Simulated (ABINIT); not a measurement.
# Bethe–Salpeter calculation of Se (part 1 of 2)

The run: Bethe–Salpeter calculation of Se (3 atoms in the cell). Method and program: Kohn-Sham DFT of a periodic cell, PBE, PseudoDojo NC SR PBE v0.4.1 standard, BSE, no spin polarisation (ABINIT 10.8.3).

The structure derives from an entry of the Crystallography Open Database.

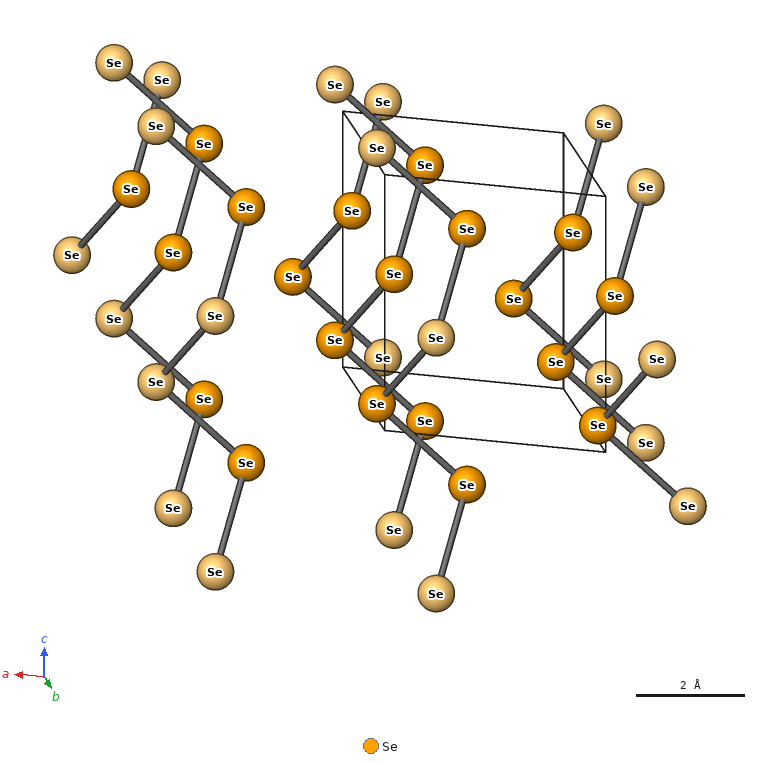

Fig. 1: The structure as given in the input (ball-and-stick view of the cell of the calculation, repeated 2 × 2 × 1, seen at an oblique angle; neighbours outside the cell are drawn fainter). An atom can appear more than once, as a periodic image.

The input
```
ndtset 3

pp_dirpath "./"
pseudos "Se.upf"

acell 8.2509222053 8.2509222053 9.3609473309
rprim
     1.0000000000     0.0000000000     0.0000000000
    -0.5000000000     0.8660254038     0.0000000000
     0.0000000000     0.0000000000     1.0000000000
ntypat 1
znucl 34
natom 3
typat 1 1 1
xred
   0.7746000000   0.7746000000            0.0
            0.0   0.2254000000            2/3
   0.2254000000            0.0            1/3

ecut 40.0

kptopt 1
ngkpt 4 4 4
nshiftk 1
shiftk 0.11 0.21 0.31
chksymbreak 0
istwfk *1

ixc 11

occopt 1

nstep 80
diemac 6.0

iomode 3
prteig 0
prtebands 0

nband1 24
tolvrs1 1.0e-12
prtden1 1
prtwf1 0
ngkpt1 4 4 4
nshiftk1 1
shiftk1 0.0 0.0 0.0

iscf2 -2
getden2 1
nband2 32
nbdbuf2 4
tolwfr2 1.0e-12
nstep2 120
prtden2 0

optdriver3 99
getwfk3 2
getden3 1
bs_calctype3 1
mbpt_sciss3 0.8 eV
bs_exchange_term3 1
bs_coulomb_term3 21
mdf_epsinf3 10.8
bs_coupling3 0
bs_algorithm3 1
bs_loband3 22
nband3 26
ecutwfn3 25.0
ecuteps3 3.0
bs_freq_mesh3 0.0 11.0 0.05 eV
zcut3 0.15 eV
inclvkb3 2
```

Launched with:
```bash
mpirun --bind-to none -np 4 abinit run.abi > log 2>&1
```

Output
```
.Version 10.8.3 of ABINIT
 DATASET    1 : space group P3_1 2 1 (#152); Bravais hP (primitive hexag.)
================================================================================
 Values of the parameters that define the memory need for DATASET  1.
     intxc =       0    ionmov =       0      iscf =       7    lmnmax =       6
     lnmax =       6     mgfft =      54  mpssoang =       3    mqgrid =    3001
     natom =       3  nloc_mem =       1    nspden =       1   nspinor =       1
    nsppol =       1      nsym =       6    n1xccc =    2501    ntypat =       1
    occopt =       1   xclevel =       2
       mpw =        6692          nfft =      124416          nkpt =          13
================================================================================
================================================================================

 DATASET    2 : space group P3_1 2 1 (#152); Bravais hP (primitive hexag.)
================================================================================
 Values of the parameters that define the memory need for DATASET  2.
     intxc =       0    ionmov =       0      iscf =      -2    lmnmax =       6
     lnmax =       6     mgfft =      54  mpssoang =       3    mqgrid =    3001
     natom =       3  nloc_mem =       1    nspden =       1   nspinor =       1
    nsppol =       1      nsym =       6    n1xccc =    2501    ntypat =       1
    occopt =       1   xclevel =       2
       mpw =        6687          nfft =      124416          nkpt =          64
================================================================================
================================================================================

 DATASET    3 : space group P3_1 2 1 (#152); Bravais hP (primitive hexag.)
================================================================================
 Values of the parameters that define the memory need for DATASET  3.
     intxc =       0    ionmov =       0      iscf =       7    lmnmax =       6
     lnmax =       6     mgfft =      45  mpssoang =       3    mqgrid =    3001
     natom =       3  nloc_mem =       1    nspden =       1   nspinor =       1
    nsppol =       1      nsym =       6    n1xccc =    2501    ntypat =       1
    occopt =       1   xclevel =       2
       mpw =        3309          nfft =       72000          nkpt =          64
================================================================================
================================================================================

--------------------------------------------------------------------------------
------------- Echo of variables that govern the present computation ------------
--------------------------------------------------------------------------------
 -outvars: echo values of preprocessed input variables --------
            acell      8.2509222053E+00  8.2509222053E+00  9.3609473309E+00 Bohr
              amu      7.89600000E+01
     bs_algorithm1          2
     bs_algorithm2          2
     bs_algorithm3          1
  bs_coulomb_term1         11
  bs_coulomb_term2         11
  bs_coulomb_term3         21
     bs_freq_mesh1     0.00000000E+00  0.00000000E+00  3.67493222E-04 Hartree
     bs_freq_mesh2     0.00000000E+00  0.00000000E+00  3.67493222E-04 Hartree
     bs_freq_mesh3     0.00000000E+00  4.04242544E-01  1.83746611E-03 Hartree
        bs_loband1          0
        bs_loband2          0
        bs_loband3         22
      chksymbreak           0
           diemac      6.00000000E+00
             ecut1     4.00000000E+01 Hartree
             ecut2     4.00000000E+01 Hartree
             ecut3     2.50000000E+01 Hartree
          ecuteps1     0.00000000E+00 Hartree
          ecuteps2     0.00000000E+00 Hartree
          ecuteps3     3.00000000E+00 Hartree
          ecutwfn1     0.00000000E+00 Hartree
          ecutwfn2     0.00000000E+00 Hartree
          ecutwfn3     2.50000000E+01 Hartree
           getden1          0
           getden2          1
           getden3          1
           getwfk1          0
           getwfk2          0
           getwfk3          2
             iscf1          7
             iscf2         -2
             iscf3          7
              ixc          11
           jdtset        1    2    3
                       outvar_i_n : Printing only first  50 k-points.
         kptrlatt        4    0    0      0    4    0      0    0    4
          kptrlen      3.30036888E+01
       mbpt_sciss1     0.00000000E+00 Hartree
       mbpt_sciss2     0.00000000E+00 Hartree
       mbpt_sciss3     2.93994577E-02 Hartree
       mdf_epsinf1     0.00000000E+00
       mdf_epsinf2     0.00000000E+00
       mdf_epsinf3     1.08000000E+01
            natom           3
            nband1         24
            nband2         32
            nband3         26
           nbdbuf1          0
           nbdbuf2          4
           nbdbuf3          0
           ndtset           3
            ngfft1         48      48      54
            ngfft2         48      48      54
            ngfft3         40      40      45
             nkpt1         13
             nkpt2         64
             nkpt3         64
           npweps1          0
           npweps2          0
           npweps3        145
            nstep1         80
            nstep2        120
            nstep3         80
             nsym           6
           ntypat           1
        optdriver1          0
        optdriver2          0
        optdriver3         99
           prtden1          1
           prtden2          0
           prtden3          1
        prtebands           0
           prteig           0
            prtwf1          0
            prtwf2          1
            prtwf3          1
            rprim      1.0000000000E+00  0.0000000000E+00  0.0000000000E+00
                      -5.0000000000E-01  8.6602540380E-01  0.0000000000E+00
                       0.0000000000E+00  0.0000000000E+00  1.0000000000E+00
           shiftk1     0.00000000E+00  0.00000000E+00  0.00000000E+00
           shiftk2     1.10000000E-01  2.10000000E-01  3.10000000E-01
           shiftk3     1.10000000E-01  2.10000000E-01  3.10000000E-01
          spgroup         152
           tolvrs1     1.00000000E-12
           tolvrs2     0.00000000E+00
           tolvrs3     0.00000000E+00
           tolwfr1     0.00000000E+00
           tolwfr2     1.00000000E-12
           tolwfr3     0.00000000E+00
            typat      1  1  1
                       outvars : Printing only first  50 k-points.
           xangst      1.6910292588E+00  2.9289485935E+00  0.0000000000E+00
                      -4.9207073966E-01  8.5229152203E-01  3.3023999977E+00
                       9.8414147933E-01  0.0000000000E+00  1.6511999989E+00
            xcart      3.1955821701E+00  5.5349106785E+00  0.0000000000E+00
                      -9.2987893254E-01  1.6105975561E+00  6.2406315539E+00
                       1.8597578651E+00  0.0000000000E+00  3.1203157770E+00
             xred      7.7460000000E-01  7.7460000000E-01  0.0000000000E+00
                      -5.1220942088E-18  2.2540000000E-01  6.6666666667E-01
                       2.2540000000E-01  0.0000000000E+00  3.3333333333E-01
             zcut1     3.67493260E-03 Hartree
             zcut2     3.67493260E-03 Hartree
             zcut3     5.51239833E-03 Hartree
            znucl       34.00000

================================================================================

 chkinp: Checking input parameters for consistency, jdtset=   1.

 chkinp: Checking input parameters for consistency, jdtset=   2.

 chkinp: Checking input parameters for consistency, jdtset=   3.

================================================================================
== DATASET  1 ==================================================================

--- !DatasetInfo
iteration_state: {dtset: 1, }
dimensions: {natom: 3, nkpt: 13, mband: 24, nsppol: 1, nspinor: 1, nspden: 1, mpw: 6692, }
cutoff_energies: {ecut:  40.0, pawecutdg:  -1.0, }
electrons: {nelect:   4.80000000E+01, charge:   0.00000000E+00, occopt:   1.00000000E+00, tsmear:   1.00000000E-02, }
meta: {optdriver: 0, ionmov: 0, optcell: 0, iscf: 7, paral_kgb: 0, }
...

 Exchange-correlation functional for the present dataset will be:
  GGA: Perdew-Burke-Ernzerhof functional - ixc=11
  J.P.Perdew, K.Burke, M.Ernzerhof, PRL 77, 3865 (1996)

 Real(R)+Recip(G) space primitive vectors, cartesian coordinates (Bohr,Bohr^-1):
 R(1)=  8.2509222  0.0000000  0.0000000  G(1)=  0.1211986  0.0699740  0.0000000
 R(2)= -4.1254611  7.1455082  0.0000000  G(2)=  0.0000000  0.1399481  0.0000000
 R(3)=  0.0000000  0.0000000  9.3609473  G(3)=  0.0000000  0.0000000  0.1068268
 Unit cell volume ucvol=  5.5189368E+02 bohr^3
 Angles (23,13,12)=  9.00000000E+01  9.00000000E+01  1.20000000E+02 degrees

 getcut: wavevector=  0.0000  0.0000  0.0000  ngfft=  48  48  54
         ecut(hartree)=     40.000   => boxcut(ratio)=   2.02618

--- Pseudopotential description ------------------------------------------------
- pspini: atom type   1  psp file is ./Se.upf
  34.00000  16.00000  171031                  znucl, zion, pspdat
12 -101130 2 -1 1214                          pspcod,pspxc,lmax,lloc,mmax
     nproj     2     2     2

   4.25279791E+03                                ecore*ucvol(ha*bohr**3)
--------------------------------------------------------------------------------

================================================================================

--- !BeginCycle
iteration_state: {dtset: 1, }
solver: {iscf: 7, nstep: 80, nline: 4, wfoptalg: 0, }
tolerances: {tolvrs: 1.00E-12, }
...

     iter   Etot(hartree)      deltaE(h)  residm     vres2
 ETOT  1  -355.89956551312    -3.559E+02 2.082E+00 1.084E+03
 ETOT  2  -363.35908535982    -7.460E+00 1.107E-01 1.528E+03
 ETOT  3  -363.64960305188    -2.905E-01 3.027E-02 3.169E+02
 ETOT  4  -363.68533317181    -3.573E-02 5.512E-04 1.255E+02
 ETOT  5  -363.70316228088    -1.783E-02 7.473E-05 1.718E+01
 ETOT  6  -363.70547028849    -2.308E-03 7.512E-06 2.652E+00
 ETOT  7  -363.70589946244    -4.292E-04 1.780E-06 2.870E-02
 ETOT  8  -363.70590420788    -4.745E-06 7.422E-08 1.132E-04
 ETOT  9  -363.70590422957    -2.169E-08 2.265E-09 4.073E-05
 ETOT 10  -363.70590423574    -6.165E-09 2.255E-10 3.107E-07
 ETOT 11  -363.70590423578    -4.087E-11 3.763E-11 7.724E-09
 ETOT 12  -363.70590423579    -7.901E-12 1.137E-12 6.479E-10
 ETOT 13  -363.70590423579     2.387E-12 4.248E-13 2.986E-12
 ETOT 14  -363.70590423578     4.036E-12 1.172E-14 1.312E-13

 At SCF step   14       vres2   =  1.31E-13 < tolvrs=  1.00E-12 =>converged.

 Cartesian components of stress tensor (hartree/bohr^3)
  sigma(1 1)= -6.58351595E-05  sigma(3 2)=  0.00000000E+00
  sigma(2 2)= -6.58351600E-05  sigma(3 1)=  0.00000000E+00
  sigma(3 3)= -1.33013407E-04  sigma(2 1)=  0.00000000E+00

--- !ResultsGS
iteration_state: {dtset: 1, }
comment   : Summary of ground state results
lattice_vectors:
- [  8.2509222,   0.0000000,   0.0000000, ]
- [ -4.1254611,   7.1455082,   0.0000000, ]
- [  0.0000000,   0.0000000,   9.3609473, ]
lattice_lengths: [   8.25092,    8.25092,    9.36095, ]
lattice_angles: [ 90.000,  90.000, 120.000, ] # degrees, (23, 13, 12)
lattice_volume:   5.5189368E+02
convergence: {deltae:  4.036E-12, res2:  1.312E-13, residm:  1.172E-14, diffor: null, }
etotal    :  -3.63705904E+02
entropy   :   0.00000000E+00
fermie    :   1.11342073E-01
cartesian_stress_tensor: # hartree/bohr^3
- [ -6.58351595E-05,   0.00000000E+00,   0.00000000E+00, ]
- [  0.00000000E+00,  -6.58351600E-05,   0.00000000E+00, ]
- [  0.00000000E+00,   0.00000000E+00,  -1.33013407E-04, ]
pressure_GPa:   2.5958E+00
xred      :
- [  7.7460E-01,   7.7460E-01,   0.0000E+00, Se]
- [ -5.1221E-18,   2.2540E-01,   6.6667E-01, Se]
- [  2.2540E-01,   0.0000E+00,   3.3333E-01, Se]
cartesian_forces: # hartree/bohr
- [ -4.12805608E-03,  -7.15000287E-03,   6.13646205E-28, ]
- [ -4.12805608E-03,   7.15000287E-03,  -1.22729241E-27, ]
- [  8.25611217E-03,   4.47340913E-20,   6.13646205E-28, ]
force_length_stats: {min:   8.25611217E-03, max:   8.25611217E-03, mean:   8.25611217E-03, }
...

 Integrated electronic density in atomic spheres:
 ------------------------------------------------
 Atom  Sphere_radius  Integrated_density
    1        2.00000         13.17896296
    2        2.00000         13.17896296
    3        2.00000         13.17896296
================================================================================

 ----iterations are completed or convergence reached----

 Mean square residual over all n,k,spin=   54.828E-18; max=  11.724E-15
 reduced coordinates (array xred) for    3 atoms
       0.774600000000      0.774600000000      0.000000000000
      -0.000000000000      0.225400000000      0.666666666667
       0.225400000000      0.000000000000      0.333333333333
 rms dE/dt=  3.9329E-02; max dE/dt=  3.4060E-02; dE/dt below (all hartree)
    1       0.034060269599      0.034060269599     -0.000000000000
    2       0.034060269599     -0.068120539197      0.000000000000
    3      -0.068120539197      0.034060269599     -0.000000000000

 cartesian coordinates (angstrom) at end:
    1      1.69102925884437     2.92894859345663     0.00000000000000
    2     -0.49207073966373     0.85229152203089     3.30239999774331
    3      0.98414147932745     0.00000000000000     1.65119999887165
```
